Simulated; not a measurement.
# Monolayer VS2: simulated STM

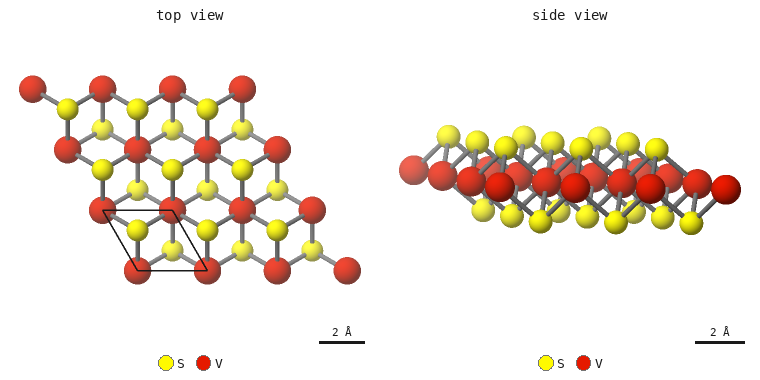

The relaxed structure from above and from the side.

Level of theory: DFT PBE+D3(BJ), scalar-relativistic, plane waves, PAW. Cutoff 420 eV, 30 × 30 k-points, Gaussian smearing 0.05 eV, dipole correction. Collinear spin; the stability of this spin state wasn't checked. No Hubbard term, so a correlated insulator may come out metallic. The run warns that the functional's potential is rough in the thin density of the vacuum, where the tip is; weak contrasts and barriers may feel it.

Model: Tersoff–Hamann, s-wave tip, no tip–sample forces. Bias windows are sharp sums over the levels of the k mesh.

```xyz
3
Lattice="3.1414 0.0000 0.0000 -1.5707 2.7206 0.0000 0.0000 0.0000 22.9517" Properties=species:S:1:pos:R:3 pbc="T T T"
S     1.5707    0.9069    9.9971
V     0.0000    0.0000   11.4759
S     0.0000    1.8137   12.9546
```

The last single point, restarted from the relaxation's density, took 4.2 min on 1 thread of Arm Neoverse N1 (shared host), peak memory 0.78 GiB.

### 1. Spin contrast

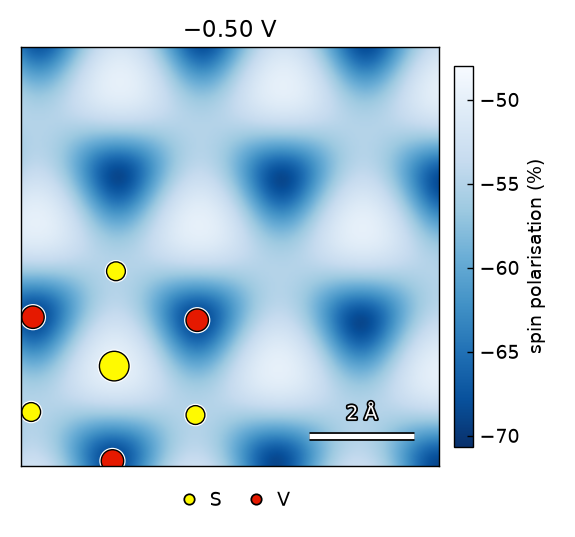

Spin polarisation (up minus down, over the sum) of the tunnelling density 3.0 Å above this surface.

> What would a spin-polarised tip see, and which atoms carry the moments?

At −0.50 V the plane average is −56 %, from −69 % over the V atoms 1.5 Å below the top plane to −50 % over the top S atoms. Plane averages at the other biases: −17 % at −2.00 V, −57 % at −1.00 V, −59 % at −0.25 V, +67 % at +0.25 V, +74 % at +0.50 V, −6 % at +1.00 V and +11 % at +1.50 V. The cell's net moment is −0.4 μB; by Löwdin projection the uppermost moment is −0.5 μB on one V atom (1.5 Å below the top).

### 2. One image

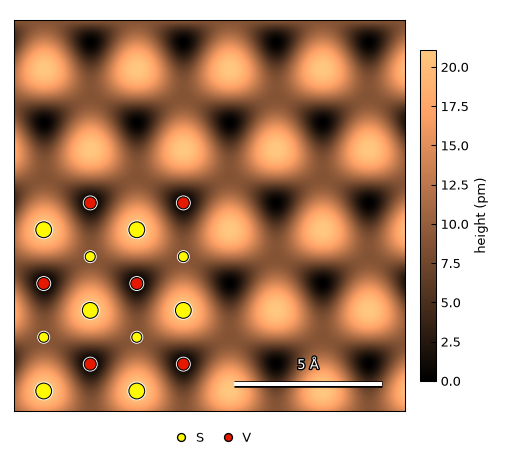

Constant-current image at a set point of 4.1 × 10⁻⁶ e/Å³ of this surface, sample bias +0.25 V. The atoms seen from above are drawn over one corner (deeper ones smaller).

> Assign the bright and dark features to the surface structure.

The brightest spots lie over the top S atoms; the darkest points are over the V atoms 1.5 Å below the top plane. The corrugation is 21 pm at a mean tip height of 3.5 Å.

### 3. Approach curves

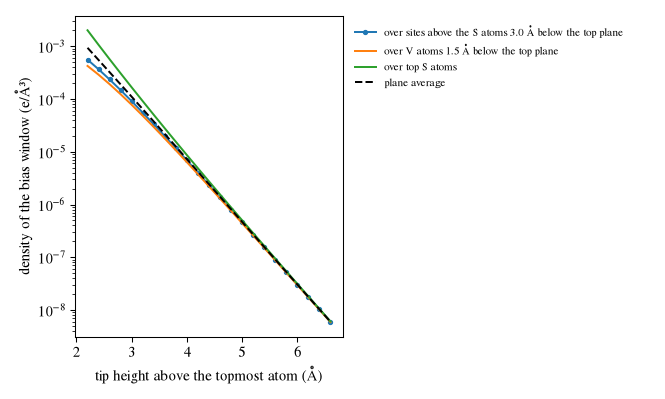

Approach curves over this surface at a sample bias of −2.00 V.

> How fast does the current decay, and what apparent barrier height does that imply?

Near 4 Å the plane average falls as exp(−2.74 z/Å), a factor of 15 per ångström, which gives an apparent barrier of 7.1 eV (0.952 eV Å² times the slope squared). The vacuum level lies 5.47 eV above zero bias. The apparent barrier is above 5.47 eV. At 4 Å the 0.25 eV of states nearest the highest filled state carry 25 % of the density, so deeper states, or ones away from the zone centre, set the barrier.

### 4. Barrier map

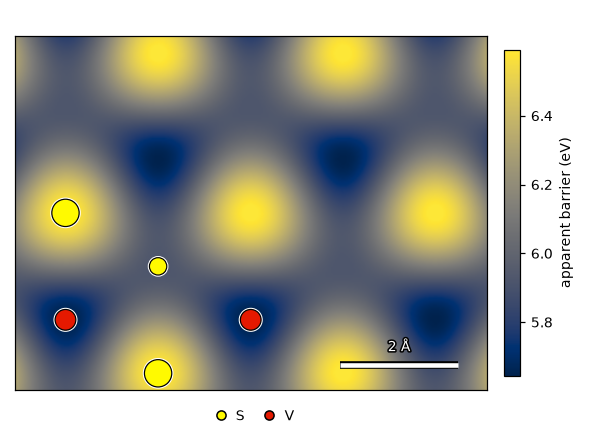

Map of the apparent barrier height, 0.952 eV Å² × (d ln I/dz)², 4.2 Å above this surface at −0.25 V; lighter colours are higher.

> Where is the apparent barrier highest and lowest, and over what range?

It is highest, 6.6 eV, over the top S atoms, and lowest, 5.6 eV, over the V atoms 1.5 Å below the top plane. The vacuum level lies 5.47 eV above zero bias.

### 5. Bias series

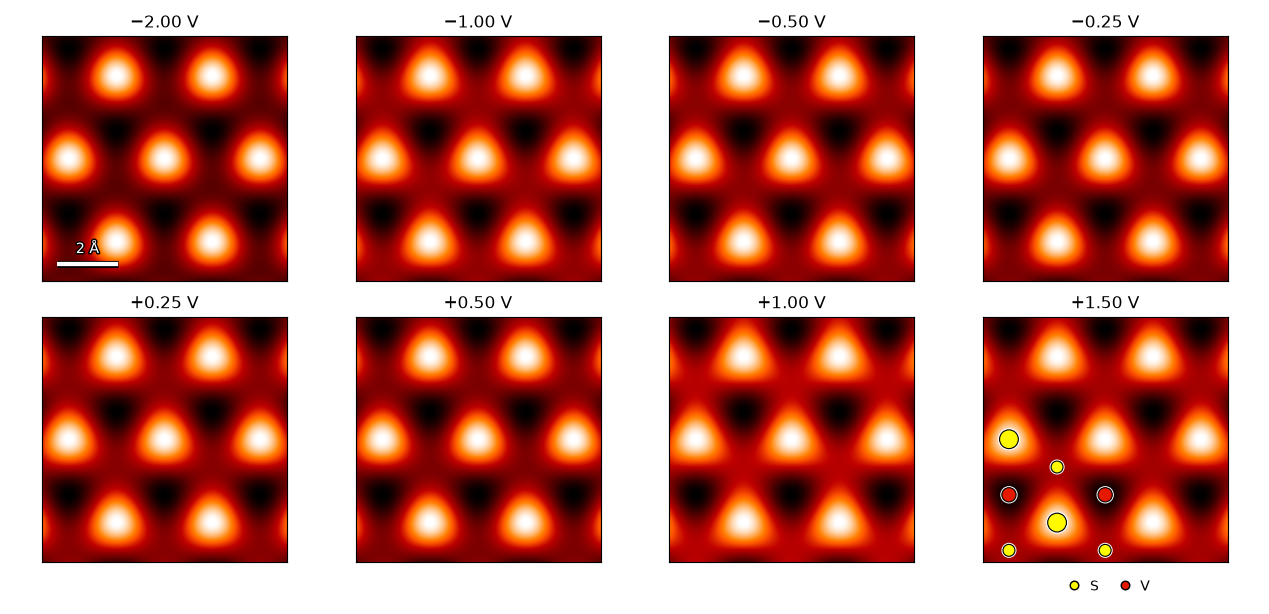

Constant-height images of this surface at 8 sample biases, each on its own colour scale; the last has the atoms seen from above drawn over one corner (deeper ones smaller).

> How do the images change with bias?

| bias | height (Å) | bright/dark | brightest over |
| --- | --- | --- | --- |
| −2.00 V | 4.0 | 1.4 | top S atoms |
| −1.00 V | 4.0 | 1.4 | top S atoms |
| −0.50 V | 4.0 | 1.4 | top S atoms |
| −0.25 V | 4.0 | 1.3 | top S atoms |
| +0.25 V | 4.0 | 1.4 | top S atoms |
| +0.50 V | 4.0 | 1.4 | top S atoms |
| +1.00 V | 4.0 | 1.2 | top S atoms |
| +1.50 V | 4.0 | 1.1 | top S atoms |

The sheet has states at the Fermi level, so this model gives a current down to small biases. Its work function (top face) is 5.47 eV.

The weakest contrasts here depend on the k mesh and on the tip.
